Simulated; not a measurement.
System: zincblende GaP, space group F-43m, 2 atoms in the primitive cell, in a cell relaxed beforehand; cubic a = 5.451 Å. Here the cell is stretched along z by ±0.5 %, with x and y held, and the atoms are carried along without relaxing. Method: r2SCAN, built-in PAW set, no spin polarisation, no spin-orbit coupling, 8×8×8 k mesh, 500 eV cutoff.

Unstrained, the conduction levels that are followed lie 1.84 eV (Δ), 1.91 eV (X) and 2.37 eV (Γ) above the valence top at Γ.

**How will the band edges respond?**

For each 1 % of strain: +78 meV at Δ [001], −14 meV at Δ [100]/[010], +69 meV at X [001], −4 meV at X [100]/[010] and −89 meV at Γ. For the Δ valleys E[001] − E[100] = Ξu (εzz − εxx), and the splitting is +92 meV for 1 %, so Ξu = 9.2 eV. For the X levels E[001] − E[100] = Ξu (εzz − εxx), and the splitting is +74 meV for 1 %, so Ξu = 7.4 eV. The threefold valence top splits at 59 meV for each 1 % of strain; under tension the single level lies below the pair. With E(single) − E(pair) = 3b (εzz − εxx), b = −1.98 eV.

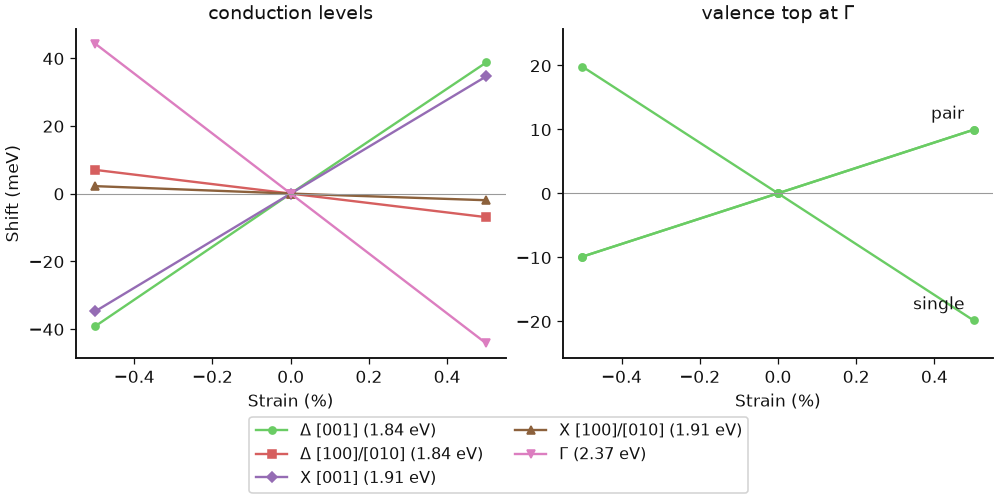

Shifts of the lowest conduction level at the points named, against the centre of the valence top at Γ (unstrained energies in the legend), and the splitting of that top about its centre. Directions are on the cubic axes. Δ is the valley on the line from Γ to X.

The PAW data sets were made with another functional. Measured GaP has its conduction bottom near X; the order of its valleys hangs on the functional and the volume. LDA, GGA and most meta-GGA functionals understate gaps. Spin-orbit coupling, left out here, splits this threefold top even without strain.

Cost: 3 timed runs behind this (inputs of 2 atoms) took 6 to 11 s of wall time each, on one thread of Arm Neoverse V1. Launch command: `dft run input.yaml --threads 1 --pin off --max-ram 3072MiB --backend cpu --events-out ev --progress --plain --runs-dir out`. The hosts were shared, so the times are rough. The program was a development build.
